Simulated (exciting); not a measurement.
# X-ray absorption near the L₂,₃ edge of Si from the Bethe–Salpeter equation

Si in the cubic space group Fd3̄m; a = 5.427 Å. The absorbing Si atom has four Si at 2.35 Å as nearest neighbours. The Si L₂,₃ edge comes from the Bethe–Salpeter equation on PBE bands in exciting, an all-electron program, with 16 empty bands on 4 × 4 × 4 k-points and a Lorentzian half width of 0.45 eV. One curve leaves out the interaction between the excited electron and the core hole.

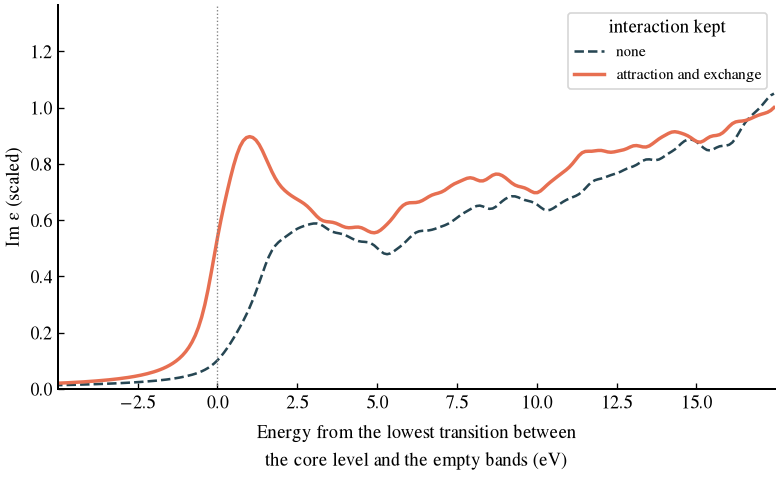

Of the absorption drawn, the part below 3 eV rises from 12 to 20 %: the attraction between the electron and the hole moves weight down. The first bright line lies 0.1 eV below the plot's zero, too little on such a mesh to tell whether the core hole binds the electron. On 64 k-points such energies aren't converged. Fine structure above the first lines is partly a ripple of the mesh.

The crystal structure behind this run, an ordinary form of Si, was measured under non-ambient conditions.

Unless a measurement is named, the values are calculated.

Measured cost of this study's runs, whether or not they are used above (exciting, PBE, LAPW, Si, 2 atoms), on shared hosts:

| run | k-mesh | empty bands | hardware | runs | wall time |
| --- | --- | --- | --- | --- | --- |
| SCF | 5×5×5 | – | 4 MPI ranks of Arm Neoverse V1 | 2 | 7.5 s each |
| core-level BSE | 4×4×4 | 16 | 4 MPI ranks of Arm Neoverse V1 | 1 | 8.8 min |
| independent-particle core spectrum, from stored matrix elements | 4×4×4 | 16 | 4 threads of Arm Neoverse V1 | 1 | 1.5 s |

Each time is that of one step. Some steps read the files of earlier runs, which need not all be listed here.
